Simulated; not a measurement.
# Run report: SiHCl2F, single-point calculation

- system: SiHCl2F
- method: RKS BHLYP-D4/def2-TZVPP

The geometry comes from this level: PBE0-D4/def2-TZVP.

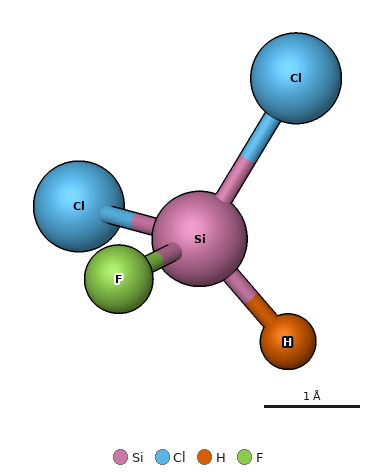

*The input geometry (ball-and-stick view, seen at a tilt).*

Summary

| quantity | value |
| --- | --- |
| outcome | converged |
| total energy | −35662.3855 eV |
| mean-field energy | −35662.1873 eV |
| dispersion energy | −0.1982 eV |
| SCF solution under orbital rotations | stable |
| hardware | 8 threads of Intel Xeon @ 2.60GHz, 23 GiB of memory available, shared host |
| wall time | 0.8 s (CPU time 4.3 s) |
| peak memory | 0.59 GiB |

Input
```yaml
crystal:
  periodic: [false, false, false]
  atoms:
    - {symbol: Si, position_ang: [-1.121136, 1.029172, -0.625214]}
    - {symbol: Cl, position_ang: [-1.008992, -0.219699, -2.213490]}
    - {symbol: Cl, position_ang: [0.449987, 2.304473, -0.627552]}
    - {symbol: H, position_ang: [-2.384895, 1.774431, -0.648608]}
    - {symbol: F, position_ang: [-1.056054, 0.162025, 0.695117]}
basis:
  gaussian: {orbitals: def2-TZVPP}
hamiltonian: {xc: {name: BHLYP}, dispersion: d4}
```

Run as:
```bash
dft run in.yaml --threads 8 --pin off --events-out ev --progress --plain --max-ram 19148MiB
```

Log
```
Functional definition: BHLYP
  name "BHLYP"
  cite "Becke, J. Chem. Phys. 98, 1372 (1993) doi:10.1063/1.464304"
  cite "Becke, Phys. Rev. A 38, 3098 (1988) doi:10.1103/PhysRevA.38.3098"
  cite "Lee, Yang & Parr, Phys. Rev. B 37, 785 (1988) doi:10.1103/PhysRevB.37.785"
  parameter a = 0.5
  exchange = (1 - a)*b88_x + a*exact_x
  correlation = lyp_c
1232 factors; their error is unknown
mean field evaluation 1: about -35660.4930 eV, gradient 3.2e1 eV
mean field evaluation 2: about -35660.1622 eV, gradient 3.7e1 eV
mean field evaluation 4: about -35661.9720 eV, gradient 8.3e-1 eV
mean field evaluation 8: about -35662.1871 eV, gradient 2.2e-1 eV
mean field -35662.18713510 eV, -1310.5612045163 hartree, gradient 7.1e-5 eV, S^2 0.000000; 0 other end points of the search recorded, 0 dependent functions left out
reference -35662.18729639 eV, -1310.5612104436 hartree; 29, 29 occupied and 142, 142 virtual orbitals, 1232 factors
Total energy: -35662.38554277 eV, -1310.5684958639 hartree
```
